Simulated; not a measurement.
# Monolayer Bi₂Te₂S: bands and energy distribution curves

A single sheet of Bi₂Te₂S, cut from the crystal (space group R3m), with relaxed atoms (a = 4.317 Å in the plane). On the left, the states along lines of the zone; on the right, cuts at fixed wave vector, each scaled to its own maximum. Calculated with the PBEsol functional (a plane-wave cutoff of 420 eV and 6 × 6 × 1 k-points). Zero is the highest filled state on the path.

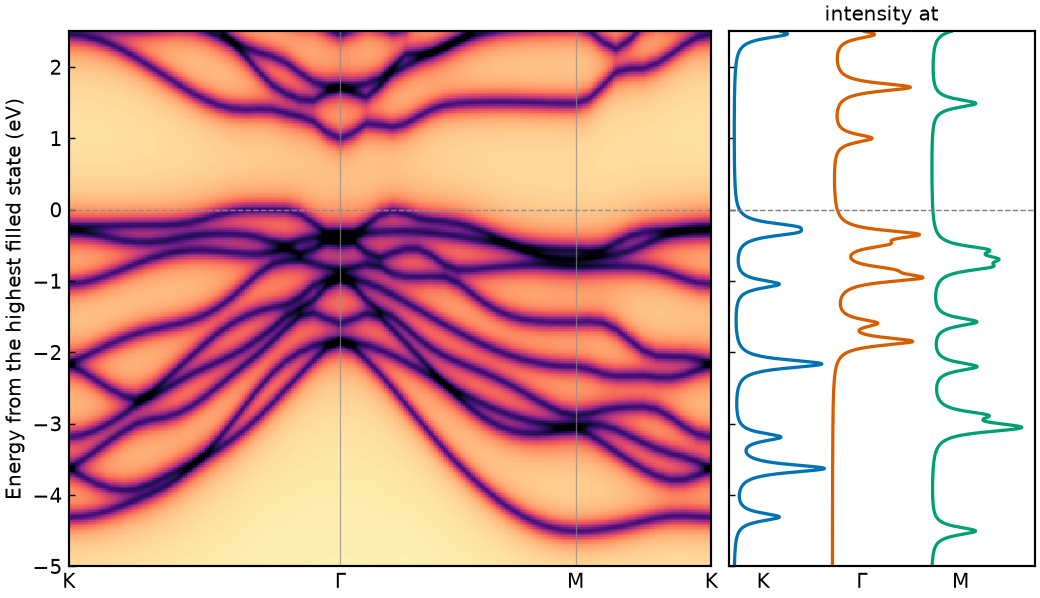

The highest filled state on the path lies between Γ and K, about 30 % of the way from Γ, the lowest empty one at Γ: an indirect gap of 1.00 eV, with 1.18 eV for the smallest vertical step, between Γ and M, about 22 % of the way from Γ. The layer is polar: the vacuum levels on its two sides differ by 0.8 eV, and that field shifts the states of one face against those of the other. Read downwards, the filled peaks at M begin at −0.57 and −0.70 eV.

For this picture levels are drawn 140 meV wide (full width at half height), and joined by number between the computed points, so a crossing can look like a narrow gap; dark means much weight. Kohn–Sham levels stand in for the energies that photoemission would measure, and matrix elements, which fade or hide some bands in a real spectrum, are left out. Photoemission itself sees only the part below zero. Whether Bi₂Te₂S takes this crystal structure at room conditions isn't tested here. Gaps from this functional are too small as a rule. Spin–orbit coupling is left out; a second run with it takes the gap on the mesh from 1.12 to 0.38 eV.

Measured cost: 7.6 s on 4 threads of AMD EPYC 9B45 (Zen 5), shared host (SCF, states at listed k-points, fields at the nuclei and DOS, PBEsol, Bi2Te2S, 5 atoms, k-mesh 6×6×1, cutoff 420 eV).
